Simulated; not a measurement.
# NaH4: what a guessed cell relaxes into

Aim: relax a trial structure of NaH4 and see where it ends.

Program: an electronic-structure code. Level of theory: DFT PBE, scalar-relativistic, plane waves, PAW. These are calculated values, not measurements.

## (1) Starting point

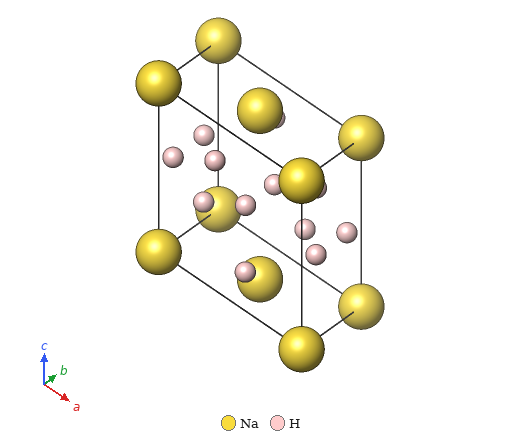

Start, viewed slightly off an axis; sodium yellow, hydrogen pink. Atoms on the faces are drawn again on the opposite ones. The cell drawn here is the conventional one.

Cell or atoms stand a little off a more symmetric structure (I4/mmm at a tolerance of 0.3 Å), so results at this geometry aren't those of that ideal crystal.

Coordinates:

```cif
data_structure
_symmetry_space_group_name_H-M 'C2/m'
_symmetry_Int_Tables_number 12
_cell_length_a 4.9234
_cell_length_b 4.9105
_cell_length_c 4.9052
_cell_angle_alpha 90.000
_cell_angle_beta 119.706
_cell_angle_gamma 90.000
_cell_volume 103.00
loop_
_atom_site_label
_atom_site_type_symbol
_atom_site_symmetry_multiplicity
_atom_site_Wyckoff_symbol
_atom_site_fract_x
_atom_site_fract_y
_atom_site_fract_z
_atom_site_occupancy
Na1 Na 2 a 0.00000 0.00000 0.00000 1
H1 H 4 i 0.89391 0.50000 0.76931 1
H2 H 4 h 0.00000 0.24186 0.50000 1
```

A structure generator made this guess: species swapped into a database cell of CaGa4 (C2/m, No. 12), with Na on the Ca sites and H on the Ga sites. The dimensions are guesses.

## (2) Probe: one point on a coarse mesh

Contents of input.yaml:

```yaml
crystal:
  lattice:
    - [2.46167551, -2.45526672, 0.0]
    - [2.46167551, 2.45526672, 0.0]
    - [-2.43075337, 0.0, 4.26055488]
  atoms:
    - { symbol: Na, position: [0.0, 0.0, 0.0] }
    - { symbol: H, position: [0.39390764, 0.39390764, 0.76930743] }
    - { symbol: H, position: [0.60609236, 0.60609236, 0.23069257] }
    - { symbol: H, position: [0.75814139, 0.24185861, 0.5] }
    - { symbol: H, position: [0.24185861, 0.75814139, 0.5] }
basis:
  ecutwfc: 420
kpoints:
  mp_grid: { grid: [6, 6, 4] }
hamiltonian:
  xc: pbe
scf:
  occupations: { method: gaussian, width: 0.1 }
  lower_state_search: "off"
output:
  forces: true
  stress: true
  eigenvalues: true
```

The run is started by

```console
$ dft run input.yaml --threads 1 --pin off --max-ram 2048MiB --backend cpu --events-out ev --progress --plain --runs-dir out
```

Log (excerpt; [...] marks lines left out):

```text
Warning: RAYON_NUM_THREADS=1 ignored (pool sized by the plan → 1); use --threads N
[...]
Pseudopotentials: kind: paw
Pseudopotential: Na, paw, valence charge 9, recommended cutoff 420 eV (normal), Na.paw
Pseudopotential: H, paw, valence charge 1, recommended cutoff 420 eV (normal), H.paw
Functional definition: PBE
[...]
Crystal: 5 atoms, lattice volume = 51.502 Å³
Basis set: ecut = 420 eV, 1015 PW (Γ), exchange–correlation on 48×48×72 points (8 copies of the dense FFT grid, shifted against one another)
Bands: 12, of which v1, the nominal top of the filled ones, is band 7 counted from 1 (6 counted from 0)
Symmetry: 4 space group operations
Space group: C2/m (ITA 12), of the structure as read, at distance tolerance 3.7e-5 Å
[...]
E sigma→0 (E₀):  -1545.201499 eV
Entropy (-TS):   -0.007642 eV (-1.528 meV/atom)
Fermi energy:    0.019189 eV
[...]
--- Forces (eV/Å), atoms counted from 1 ---
  atom   1  Na     0.00000000     0.00000000    -0.00000000
  atom   2  H      0.03867080    -0.00000000     0.07975328
  atom   3  H     -0.03867080     0.00000000    -0.07975328
  atom   4  H     -0.00000000     0.01475962    -0.00000000
  atom   5  H      0.00000000    -0.01475962     0.00000000
[...]
--- Stress (GPa, compression-positive) ---
       -6.808621      -0.000000       1.161421
       -0.000000      -7.233617       0.000000
        1.161421       0.000000     -15.061455
  P = ⅓ Tr σ = -9.7012 GPa (-97.012 kbar)
--- Band table (eV; the first three rows and the last of 47) ---
  k-point 0: bands = ["-51.3154", "-23.2224", "-23.2219", "-23.2131", "-6.5622", "-0.0081", "0.9277", "1.8551", "8.2156", "9.2501", "10.1909", "10.1933"]
[...]
```

Run time: 0.85 s. Hardware: 1 thread of Intel Xeon 6975P-C (Granite Rapids), shared host; peak memory 0.35 GiB.

The probe gives pressure -9.7 GPa, largest force 0.09 eV/Å, gap on this mesh none (metal). A guess like this is first relaxed loosely on the coarse mesh.

(Continued in part 2 of 3.)
